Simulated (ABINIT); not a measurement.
# Phonon dispersion of Ca

Ca (space group Pm3̄m, No. 221), a = 3.365 Å. Frequencies computed with LDA in ABINIT by linear response on a 4 × 4 × 4 mesh of wavevectors (a plane-wave cutoff of 816 eV and 12 × 12 × 12 k-points), at the computed lattice constants.

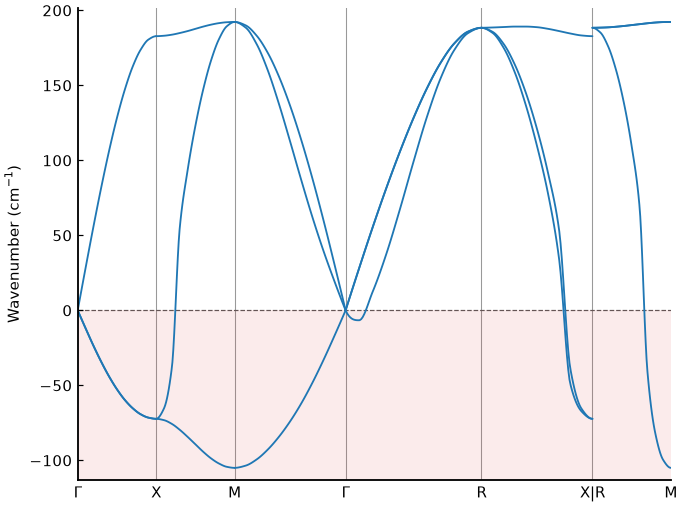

What lies below zero in the plot are imaginary frequencies. Two branches dip below zero; the softest mode has 105i cm⁻¹, at M. A static lattice of this kind isn't a minimum of the energy with LDA: displacing the atoms along the softest mode lowers it. Vibrations at finite temperature, which this calculation leaves out, can still hold such a structure together.

Ca normally takes another structure (Fm3̄m).

The underlying crystal structure is not the ambient form of Ca, or its cell was measured under non-ambient conditions.

Wall times in the study that this comes from, which may hold more runs than are used here (ABINIT, LDA, Ca, 1 atom, k-mesh 12×12×12, cutoff 30 Ha), on shared hosts:

| run | q-mesh | hardware | wall time |
| --- | --- | --- | --- |
| single point | – | 4 MPI ranks of Intel Xeon at 2.70GHz | 12 s |
| phonons by linear response | 4×4×4 | 4 MPI ranks of Intel Xeon at 2.70GHz | 37 min |
| phonon dispersion | 4×4×4 | 1 thread of Intel Xeon at 2.70GHz | 0.77 s |

Each time is that of one step. Some steps read the files of earlier runs, which need not all be listed here.
